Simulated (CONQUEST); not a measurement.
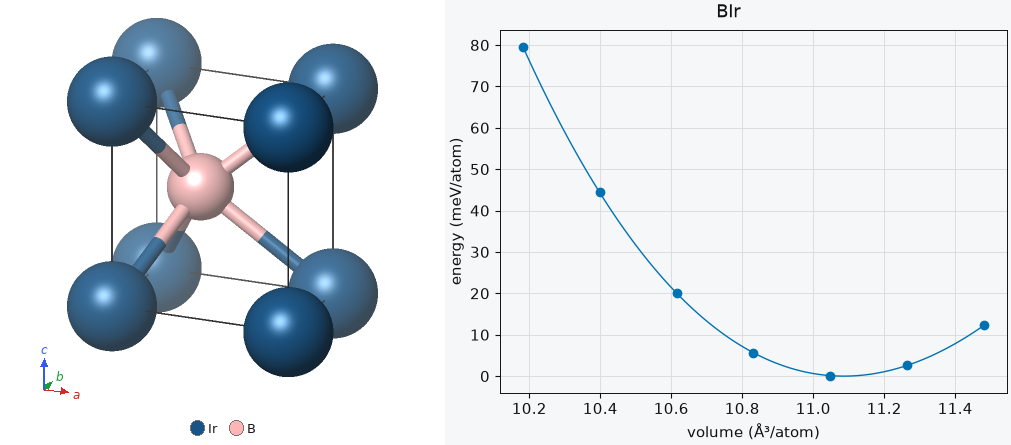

The plot gives the computed energy against volume for BIr, space group P-6m2 (No. 187). The conventional cell is drawn beside the plot.

Structure:
```yaml
crystal:
  lattice:
    - [2.70297, 0.00000, 0.00000]
    - [0.00000, 3.04211, 0.00000]
    - [0.00000, 0.00000, 5.26909]
  atoms:
    - { symbol: Ir, position: [0.00000, 0.00000, 0.66667] }
    - { symbol: Ir, position: [0.00000, 0.50000, 0.16667] }
    - { symbol: B, position: [0.50000, 0.00000, 0.00000] }
    - { symbol: B, position: [0.50000, 0.50000, 0.50000] }
```

Calculation (CONQUEST 1.3): DFT in numerical atomic orbitals with pseudopotentials, no spin polarisation; energies at scaled volumes of the given cell, shape and fractions fixed, counted from the fit's minimum, third-order Birch-Murnaghan fit. Level: PBE.

k mesh 8×7×4; occupations Fermi–Dirac; smearing width 0.05 eV; potentials PseudoDojo NC PBE; program settings basis DZP, grid points 32,32,60.

From this curve and the settings, what does the calculation give for the pressure at the same points?

The pressure falls from 30.53 GPa at volume 10.18 Å³/atom to −9.56 GPa at 11.48 Å³/atom, and changes sign near 11.09 Å³/atom.

| volume (Å³/atom) | pressure (GPa) |
| --- | --- |
| 10.18 | 30.53 |
| 10.40 | 21.91 |
| 10.61 | 14.15 |
| 10.83 | 7.26 |
| 11.05 | 1.04 |
| 11.26 | −4.63 |
| 11.48 | −9.56 |

Caveats: shape and atomic fractions are frozen while scaling, which makes layered, chain and framework solids too stiff.

Cost: the PBE equation of state behind this took 10 min on one thread of Intel Xeon Platinum 8375C (Ice Lake). The host was shared with other jobs, which can slow a run.
